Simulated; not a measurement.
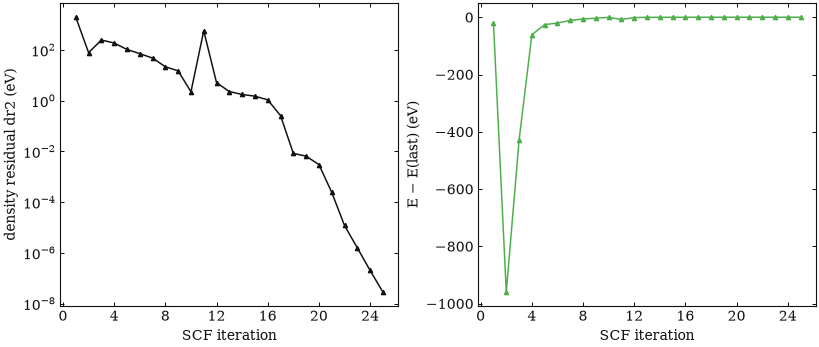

The plot shows the SCF iterations of a calculation: density residual dr2, Harris–Foulkes energy less its last value.

YbCrO4 (12 atoms in the cell), run with an electronic-structure code.

```
crystal:
  lattice:
    - [-3.6509888017, 3.6509888017, 3.1525816304]
    - [3.6509888017, -3.6509888017, 3.1525816304]
    - [3.6509888017, 3.6509888017, -3.1525816304]
  atoms:
    - { symbol: Yb, position: [0.0, 0.0, 0.0] }
    - { symbol: Yb, position: [0.75, 0.25, 0.5] }
    - { symbol: Cr, position: [0.5, 0.5, 0.0] }
    - { symbol: Cr, position: [0.25, 0.75, 0.5] }
    - { symbol: O, position: [0.5201244262, 0.3392769104, 0.1808475158] }
    - { symbol: O, position: [0.0892769104, 0.4084293946, 0.3191524842] }
    - { symbol: O, position: [0.1584293946, 0.3392769104, 0.8191524842] }
    - { symbol: O, position: [0.0892769104, 0.7701244261, 0.6808475158] }
    - { symbol: O, position: [0.2298755738, 0.9107230896, 0.3191524842] }
    - { symbol: O, position: [0.6607230896, 0.4798755738, 0.8191524842] }
    - { symbol: O, position: [0.5915706054, 0.9107230896, 0.6808475158] }
    - { symbol: O, position: [0.6607230896, 0.8415706054, 0.1808475158] }
basis:
  ecutwfc: 420
kpoints:
  mp_grid: { grid: [6, 6, 6] }
hamiltonian:
  xc: pbe
  hubbard:
    sites:
      - { species: Yb, l: f, u_eff: 5.0 }
      - { species: Cr, l: d, u_eff: 3.0 }
scf:
  occupations: { method: gaussian, width: 0.05 }
  n_extra_bands: 32
output:
  forces: true
  eigenvalues: true
  stress: true
```

Command:
```bash
dft run input.yaml --threads 8 --pin off --max-ram 14336MiB --backend cpu --events-out ev --progress --plain --runs-dir out
```

> How did this run end?

Converged, in 25 iterations. The residual falls unevenly and jumps up by a factor of two or more twice on the way down, most sharply at step 11 (by a factor of about 300).

> What is the residual at the start and at the end?

It starts near 2 × 10³ and ends near 3 × 10⁻⁸ eV.

Timing: the run behind this (12 atoms in its input) took 12 s (wall time) on 8 threads of Arm Neoverse V2, with a peak memory of 1.3 GiB. The host was shared, and the program was a development build.
